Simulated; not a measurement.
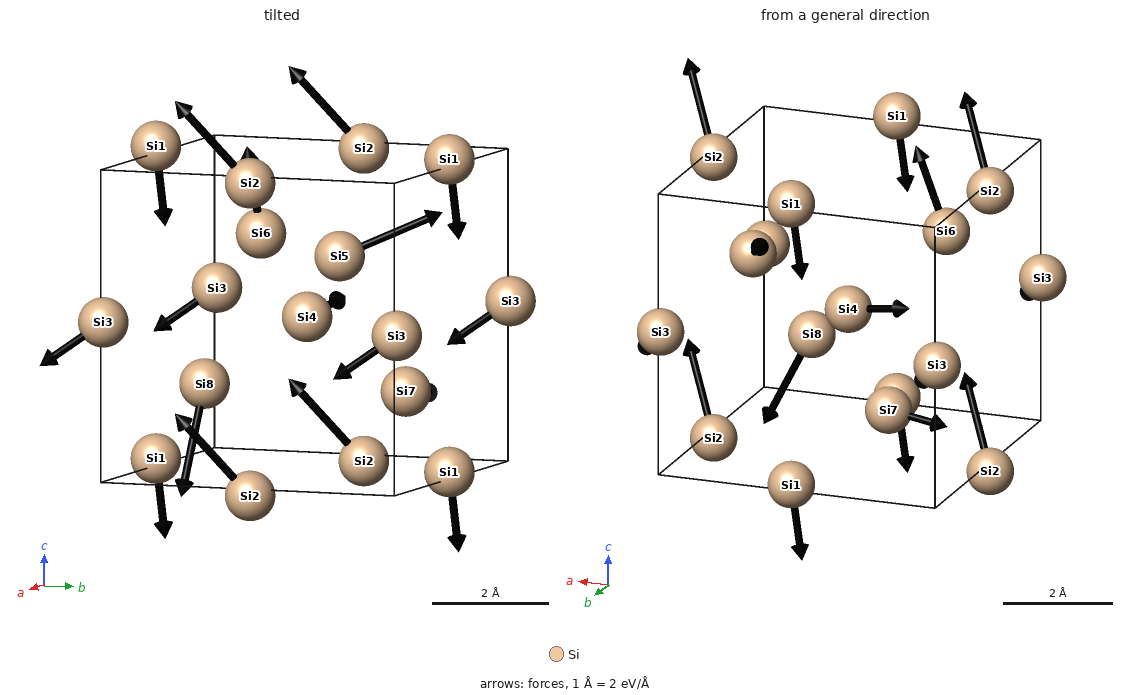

The image is a spheres-only drawing of a crystal, viewed slightly off an axis and from a general direction. The wireframe shows the simulation cell. The arrows are the computed forces on the atoms.

System: Si. Level of theory and settings: DFT r2SCAN, scalar-relativistic, plane waves, PAW, plane waves up to 500 eV, k-points on a 6×6×6 grid, Gaussian smearing of 0.05 eV, no spin polarisation.

### Has this structure been optimised to equilibrium?

No. The atoms still feel forces of up to about 3.4 eV/Å, far above a usual threshold of 0.01 to 0.03 eV/Å.

It derives from a measured structure from the Crystallography Open Database. The cell was then strained or its atoms displaced on purpose. It was run through an electronic-structure code as a DFT input.

Timing: the r2SCAN single point behind this (8 atoms in its input) took 2.2 min of wall time on one thread of Intel Xeon at 2.5 GHz (Skylake/Cascade Lake), with a peak memory of 0.86 GiB. The host was shared, and the program was a development build.
